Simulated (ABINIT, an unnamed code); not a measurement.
# A GW run on AlAs (F-43m) in ABINIT, with inputs changed

Aim: change inputs of a GW run on AlAs (F-43m) and see what moves.

Method: PBE and many-body steps on it, plane waves, in ABINIT 10.8.3.

## (1) The structure

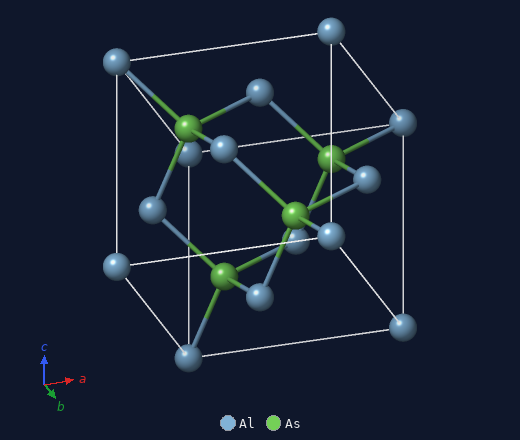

Start, viewed from a free direction; aluminium light blue, arsenic green. This picture shows the conventional cell, with its axes. Bonds to atoms that aren't drawn are left out. Some periodic images of atoms are drawn too.

The cell and positions come from the Crystallography Open Database and are kept as given unless a step says otherwise.

## (2) Screening, 6×6×6 mesh, 175 bands, screening to 212.2 eV

This step: ABINIT 10.8.3; RPA screening on PBE, plane waves, norm-conserving pseudopotentials.

The RPA dielectric matrix is built and inverted for each q.

File run.abi:

```
acell 3*1.0 Angstrom
rprim 
  0.000000000000 2.830400000000 2.830400000000
  2.830400000000 0.000000000000 2.830400000000
  2.830400000000 2.830400000000 -0.000000000000
ntypat 2
znucl 13 33
natom 2
typat 1 2
xred 
  0.000000000000 0.000000000000 0.000000000000
  0.250000000000 0.250000000000 0.250000000000
pp_dirpath "pseudos"
pseudos "Al.upf, As.upf"
ecut 38
ngkpt 6 6 6
nshiftk 1
shiftk 0 0 0
kptopt 1
chksymbreak 0
istwfk *1
occopt 1
irdwfk 1
optdriver 3
nband 175
ecuteps 7.8
inclvkb 2
awtr 1
symchi 1
indata_prefix "in"
outdata_prefix "out"
tmpdata_prefix "tmp"
```

Launch:

```bash
> OMP_NUM_THREADS=1 mpirun -n 4 abinit run.abi > log
```

The log of the run:

```text
.Version 10.8.3 of ABINIT. v10.8.2 released Aug 2026.

 Symmetries : space group F-4 3 m (#216); Bravais cF (face-center cubic)
[... echo of the input left out ...]
== DATASET  1 ==================================================================
-   mpi_nproc: 4, omp_nthreads: 1 (-1 if OMP is not activated)

--- !DatasetInfo
iteration_state: {dtset: 1, }
dimensions: {natom: 2, nkpt: 16, mband: 175, nsppol: 1, nspinor: 1, nspden: 1, mpw: 3479, }
cutoff_energies: {ecut:  38.0, pawecutdg:  -1.0, }
electrons: {nelect:   1.80000000E+01, charge:   0.00000000E+00, occopt:   1.00000000E+00, tsmear:   1.00000000E-02, }

 SCREENING: Calculation of the susceptibility and dielectric matrices

 Based on a program developped by R.W. Godby, V. Olevano, G. Onida, and L. Reining.
 Incorporated in ABINIT by V. Olevano, G.-M. Rignanese, and M. Torrent.
.Using double precision arithmetic ; gwpc =  8

[... cell and pseudopotentials left out ...]
--------------------------------------------------------------------------------

 ==== K-mesh for the wavefunctions ====
 Number of points in the irreducible wedge :    16
[... list of points left out ...]
 Together with 24 symmetry operations and time-reversal symmetry
 yields   216 points in the full Brillouin Zone.

 ==== Q-mesh for the screening function ====
 Number of points in the irreducible wedge :    16
[... list of points left out ...]
 Together with 24 symmetry operations and time-reversal symmetry
 yields   216 points in the full Brillouin Zone.

 setmesh: FFT mesh size selected  =    32x   32x   32
          total number of points  =        32768

 vcoul_init : cutoff-mode = AUXILIARY_FUNCTION
 q-points for optical limit:   1
     1)      0.000010    0.000020    0.000030

- screening: taking advantage of time-reversal symmetry
- Maximum band index for partially occupied states nbvw = 9
- Remaining bands to be divided among processors   nbcw = 166
- Number of bands treated by each node ~41

 Number of electrons calculated from density =   18.0000; Expected =   18.0000
 average of density, n =  0.058817
 r_s =    1.5952
 omega_plasma =   23.3941 [eV]

 calculating chi0 at frequencies [eV] :
  1    0.000000E+00    0.000000E+00
  2    0.000000E+00    2.339413E+01

--------------------------------------------------------------------------------
  q-point number  1        q = ( 0.000000, 0.000000, 0.000000) [r.l.u.]
--------------------------------------------------------------------------------
[... chi0 elements left out ...]
 For q-point:  0.000010 0.000020 0.000030
  dielectric constant =  10.1410
  dielectric constant without local fields =  11.5039

  Average fulfillment of the sum rule on Im[epsilon] for q-point    1 :     82.30  [%]
[... wings left out ...]
  q-point number  2        q = ( 0.166667, 0.000000, 0.000000) [r.l.u.]
--------------------------------------------------------------------------------
[... chi0 elements left out ...]
  Average fulfillment of the sum rule on Im[epsilon] for q-point    2 :     98.97  [%]

 [... 14 further q-points ...]
```

Elapsed: 5.3 min, on 4 MPI ranks of Arm Neoverse V1, shared host; peak memory 2.3 GiB; 21 min of CPU time.

Numbers from this step:

- ε∞ with local fields, on this mesh, along the program's q direction: 10.14
- the same without local fields: 11.50
- plasma frequency: 23.39 eV
- plane waves in the screening matrix: 331

Local fields lower ε∞ by 12 %.

## (3) Base

The self-energy is evaluated for the states that the input lists, and the levels follow from it, in one-shot runs by the linearised quasiparticle equation.

This step: G0W0 on PBE, plane waves, norm-conserving pseudopotentials.

Changes to run.abi since step 2:

```diff
@@ -23,8 +23,17 @@
 irdwfk 1
-optdriver 3
+optdriver 4
 nband 175
+gwcalctyp 0
+ecutsigx 38
+symsigma 1
+nkptgw 2
+kptgw 
+  0.0000000000 0.0000000000 0.0000000000
+  0.5000000000 0.5000000000 0.0000000000
+bdgw 
+  7 13
+  8 11
 ecuteps 7.8
-inclvkb 2
-awtr 1
-symchi 1
+irdscr 1
+ppmodel 1
 indata_prefix "in"
```

The log of the run:

```text
.Version 10.8.3 of ABINIT. v10.8.2 released Aug 2026.

 Symmetries : space group F-4 3 m (#216); Bravais cF (face-center cubic)
[... echo of the input left out ...]
== DATASET  1 ==================================================================
-   mpi_nproc: 4, omp_nthreads: 1 (-1 if OMP is not activated)

--- !DatasetInfo
iteration_state: {dtset: 1, }
dimensions: {natom: 2, nkpt: 16, mband: 175, nsppol: 1, nspinor: 1, nspden: 1, mpw: 3479, }
cutoff_energies: {ecut:  38.0, pawecutdg:  -1.0, }
electrons: {nelect:   1.80000000E+01, charge:   0.00000000E+00, occopt:   1.00000000E+00, tsmear:   1.00000000E-02, }

 SIGMA: Calculation of the GW corrections

 Based on a program developped by R.W. Godby, V. Olevano, G. Onida, and L. Reining.
 Incorporated in ABINIT by V. Olevano, G.-M. Rignanese, and M. Torrent.
.Using double precision arithmetic ; gwpc =  8

[... cell and pseudopotentials left out ...]
--------------------------------------------------------------------------------

 ==== K-mesh for the wavefunctions ====
 Number of points in the irreducible wedge :    16
[... list of points left out ...]
 Together with 24 symmetry operations and time-reversal symmetry
 yields   216 points in the full Brillouin Zone.

 ==== Q-mesh for screening function ====
 Number of points in the irreducible wedge :    16
[... list of points left out ...]
 Together with 24 symmetry operations and time-reversal symmetry
 yields   216 points in the full Brillouin Zone.

 vcoul_init : cutoff-mode = AUXILIARY_FUNCTION
 q-points for optical limit:   1
     1)      0.000010    0.000020    0.000030
 setmesh: FFT mesh size selected  =    45x   45x   45
          total number of points  =        91125

 Number of electrons calculated from density =   18.0000; Expected =   18.0000
 average of density, n =  0.058817
 r_s =    1.5952
 omega_plasma =   23.3941 [eV]

 === KS Band Gaps ===
  >>>> For spin  1
   Minimum direct gap =   2.0450 [eV], located at k-point      :   0.0000  0.0000  0.0000
   Fundamental gap    =   1.4364 [eV], Top of valence bands at :   0.0000  0.0000  0.0000
                                       Bottom of conduction at :   0.5000  0.5000  0.0000
 SIGMA fundamental parameters:
 PLASMON POLE MODEL  1
 number of plane-waves for SigmaX                 3479
 number of plane-waves for SigmaC and W            331
 number of plane-waves for wavefunctions          3479
 number of bands                                   175
 number of independent spin polarizations            1
 number of spinorial components                      1
 number of k-points in IBZ                          16
 number of q-points in IBZ                          16
 number of symmetry operations                      24
 number of k-points in BZ                          216
 number of q-points in BZ                          216
 number of frequencies for dSigma/dE                 9
 frequency step for dSigma/dE [eV]                0.25
 number of omega for Sigma on real axis              0
 max omega for Sigma on real axis  [eV]           0.00
 zcut for avoiding poles [eV]                     0.10

 EPSILON^-1 parameters (SCR file):
 dimension of the eps^-1 matrix on file            331
 dimension of the eps^-1 matrix used               331
 number of plane-waves for wavefunctions          3479
 number of bands                                   175
 number of q-points in IBZ                          16
 number of frequencies                               2
 number of real frequencies                          1
 number of imag frequencies                          1

 matrix elements of self-energy operator (all in [eV])

 Perturbative Calculation

--- !SelfEnergy_ee
iteration_state: {dtset: 1, }
kpoint     : [   0.000,    0.000,    0.000, ]
spin       : 1
KS_gap     :    2.045
QP_gap     :    3.101
Delta_QP_KS:    1.056
data: !SigmaeeData |
     Band     E0 <VxcDFT>   SigX SigC(E0)      Z dSigC/dE  Sig(E)    E-E0       E
        7   3.572 -12.465 -15.110   1.161   0.782  -0.279 -13.626  -1.160   2.412
        8   3.572 -12.465 -15.110   1.161   0.782  -0.279 -13.626  -1.160   2.412
        9   3.572 -12.465 -15.110   1.161   0.782  -0.279 -13.626  -1.160   2.412
       10   5.617 -11.525  -7.852  -3.805   0.791  -0.264 -11.629  -0.105   5.513
       11   7.866  -9.431  -4.948  -4.362   0.780  -0.282  -9.336   0.095   7.961
       12   7.866  -9.431  -4.948  -4.362   0.780  -0.282  -9.336   0.095   7.961
       13   7.866  -9.431  -4.948  -4.362   0.780  -0.282  -9.336   0.095   7.961

--- !SelfEnergy_ee
iteration_state: {dtset: 1, }
kpoint     : [   0.500,    0.500,    0.000, ]
spin       : 1
KS_gap     :    3.609
QP_gap     :    4.684
Delta_QP_KS:    1.075
data: !SigmaeeData |
     Band     E0 <VxcDFT>   SigX SigC(E0)      Z dSigC/dE  Sig(E)    E-E0       E
        8   1.400 -11.210 -14.560   1.839   0.764  -0.308 -12.365  -1.154   0.245
        9   1.400 -11.210 -14.560   1.839   0.764  -0.308 -12.365  -1.154   0.245
       10   5.009  -8.331  -4.737  -3.693   0.800  -0.250  -8.411  -0.079   4.929
       11   5.873  -8.984  -5.211  -3.742   0.798  -0.253  -8.960   0.024   5.898

== END DATASET(S) ==============================================================
================================================================================

 -outvars: echo values of variables after computation  --------
           etotal      0.0000000000E+00
            nband         175
             nkpt          16
          spgroup         216
 [... the other variables as echoed above ...]

 Calculation completed.
```

Run time: 57 s. Hardware: 4 MPI ranks; peak memory 2.4 GiB.

This step gave:

```yaml
g0w0_gap_on_the_points_computed: 2.517 eV
starting_gap_on_the_mesh: 1.436 eV
k_of_the_valence_top: 0, 0, 0
k_of_the_conduction_bottom: 0.5, 0.5, 0
z_at_the_valence_top: 0.782
z_at_the_conduction_bottom: 0.8
least_direct_g0w0_gap_on_the_computed_points: 3.101 eV
```

The gap on the mesh goes from 1.44 eV to 2.52 eV, a correction of +1.08 eV.

## (4) Scissors in G

Changes to run.abi since step 3:

```diff
@@ -38,2 +38,3 @@
 ppmodel 1
+mbpt_sciss 0.5 eV
 indata_prefix "in"
```

The log of the run:

```text
.Version 10.8.3 of ABINIT. v10.8.2 released Aug 2026.

 Symmetries : space group F-4 3 m (#216); Bravais cF (face-center cubic)
[... echo of the input left out ...]
== DATASET  1 ==================================================================
-   mpi_nproc: 4, omp_nthreads: 1 (-1 if OMP is not activated)

--- !DatasetInfo
iteration_state: {dtset: 1, }
dimensions: {natom: 2, nkpt: 16, mband: 175, nsppol: 1, nspinor: 1, nspden: 1, mpw: 3479, }
cutoff_energies: {ecut:  38.0, pawecutdg:  -1.0, }
electrons: {nelect:   1.80000000E+01, charge:   0.00000000E+00, occopt:   1.00000000E+00, tsmear:   1.00000000E-02, }

 SIGMA: Calculation of the GW corrections

 Based on a program developped by R.W. Godby, V. Olevano, G. Onida, and L. Reining.
 Incorporated in ABINIT by V. Olevano, G.-M. Rignanese, and M. Torrent.
.Using double precision arithmetic ; gwpc =  8

[... cell and pseudopotentials left out ...]
--------------------------------------------------------------------------------

 ==== K-mesh for the wavefunctions ====
 Number of points in the irreducible wedge :    16
[... list of points left out ...]
 Together with 24 symmetry operations and time-reversal symmetry
 yields   216 points in the full Brillouin Zone.

 ==== Q-mesh for screening function ====
 Number of points in the irreducible wedge :    16
[... list of points left out ...]
 Together with 24 symmetry operations and time-reversal symmetry
 yields   216 points in the full Brillouin Zone.

 vcoul_init : cutoff-mode = AUXILIARY_FUNCTION
 q-points for optical limit:   1
     1)      0.000010    0.000020    0.000030
 setmesh: FFT mesh size selected  =    45x   45x   45
          total number of points  =        91125

 Number of electrons calculated from density =   18.0000; Expected =   18.0000
[...]
max omega for Sigma on real axis  [eV]           0.00
 zcut for avoiding poles [eV]                     0.10
 scissor energy [eV]                              0.50

 EPSILON^-1 parameters (SCR file):
 dimension of the eps^-1 matrix on file            331
 dimension of the eps^-1 matrix used               331
 number of plane-waves for wavefunctions          3479
 number of bands                                   175
 number of q-points in IBZ                          16
 number of frequencies                               2
 number of real frequencies                          1
 number of imag frequencies                          1

 matrix elements of self-energy operator (all in [eV])

 Perturbative Calculation

--- !SelfEnergy_ee
iteration_state: {dtset: 1, }
kpoint     : [   0.000,    0.000,    0.000, ]
spin       : 1
KS_gap     :    2.045
QP_gap     :    3.157
Delta_QP_KS:    1.112
data: !SigmaeeData |
     Band     E0 <VxcDFT>   SigX SigC(E0)      Z dSigC/dE  Sig(E)    E-E0       E
        7   3.572 -12.465 -15.110   1.200   0.783  -0.277 -13.597  -1.132   2.440
        8   3.572 -12.465 -15.110   1.200   0.783  -0.277 -13.597  -1.132   2.440
        9   3.572 -12.465 -15.110   1.200   0.783  -0.277 -13.597  -1.132   2.440
[...]
--- !SelfEnergy_ee
iteration_state: {dtset: 1, }
kpoint     : [   0.500,    0.500,    0.000, ]
spin       : 1
KS_gap     :    3.609
QP_gap     :    4.743
Delta_QP_KS:    1.134
data: !SigmaeeData |
     Band     E0 <VxcDFT>   SigX SigC(E0)      Z dSigC/dE  Sig(E)    E-E0       E
[...]
10   5.009  -8.331  -4.737  -3.713   0.801  -0.249  -8.327   0.004   5.013
       11   5.873  -8.984  -5.211  -3.763   0.799  -0.251  -8.876   0.108   5.982

== END DATASET(S) ==============================================================
================================================================================

 -outvars: echo values of variables after computation  --------
           etotal      0.0000000000E+00
            nband         175
             nkpt          16
          spgroup         216
 [... the other variables as echoed above ...]

 Calculation completed.
```

Elapsed: 56 s, on 4 MPI ranks; peak memory 2.4 GiB; 3.8 min of CPU time.

Numbers from this step:

```
G0W0 gap on the points computed              : 2.573 eV
starting gap on the mesh                     : 1.436 eV
k of the valence top                         : 0, 0, 0
k of the conduction bottom                   : 0.5, 0.5, 0
Z at the valence top                         : 0.783
Z at the conduction bottom                   : 0.801
least direct G0W0 gap on the computed points : 3.157 eV
```

## (5) The runs together

Times are wall times on 4 MPI ranks of Arm Neoverse V1, shared host, good to a factor of about two. A run's time includes the screening step that it read.

| run | mesh | bands | screening cutoff (eV) | DFT gap (eV) | gap on the mesh (eV) | direct (eV) | ε∞ used | time |
| --- | --- | --- | --- | --- | --- | --- | --- | --- |
| base | 6×6×6 | 175 | 212.2 | 1.436 | 2.517 | 3.101 | 10.14 | 6.3 min |
| scissors in G | 6×6×6 | 175 | 212.2 | 1.436 | 2.573 | 3.157 | 10.14 | 6.3 min |

## (6) Summary of results

```json
{
  "base": "2.517 eV",
  "scissors in G": "2.573 eV",
  "known limits": "not at the basis limit; exchange with frozen shells missing; no spin-orbit coupling"
}
```

Scissors in G: +0.056 eV against base (keys changed: mbpt_sciss). Bands and cutoff are finite, so the gap is not at the basis limit. The miss can reach some tenths of an eV and take either sign; the mesh is an error of its own. In the G0W0 runs levels were corrected at 2 k points alone, so a gap called «on the mesh» is the least over those, and an edge elsewhere would be missed. The norm-conserving file of at least one element keeps a d shell over frozen s and p shells of the same row. Exchange with those shells is missing from the self-energy, an error of 0.3 to 0.9 eV in cases checked, whose sign depends on which edge lies on those atoms. The many-body steps are scalar-relativistic: spin-orbit coupling is not in them.

[Paths, hosts, dates, memory and timing lines, banners, echoed tables and standing remarks are left out of the program output.]

[Logs are printed without paths, hosts, clocks, repeated set-up lines and the standing remarks that a program may print on its own settings, such as how far it seeks lower states.]

[Runs of the session that timed out or met a known fault of the program may be left out.]

[Hosts, paths, dates, database ids (printed as entryN), source tags and the programs' standing remarks are cut or masked in the printed files.]

[G0W0 gaps are taken among the corrected bands and points alone; a level outside them can change the order at an edge.]

[Where the unnamed code stands beside ABINIT at settings called matched, ABINIT's density can come from a denser mesh and the files from another edition; pairs whose starting gaps differed by over 0.03 eV were left out, so agreement reads better than it is.]
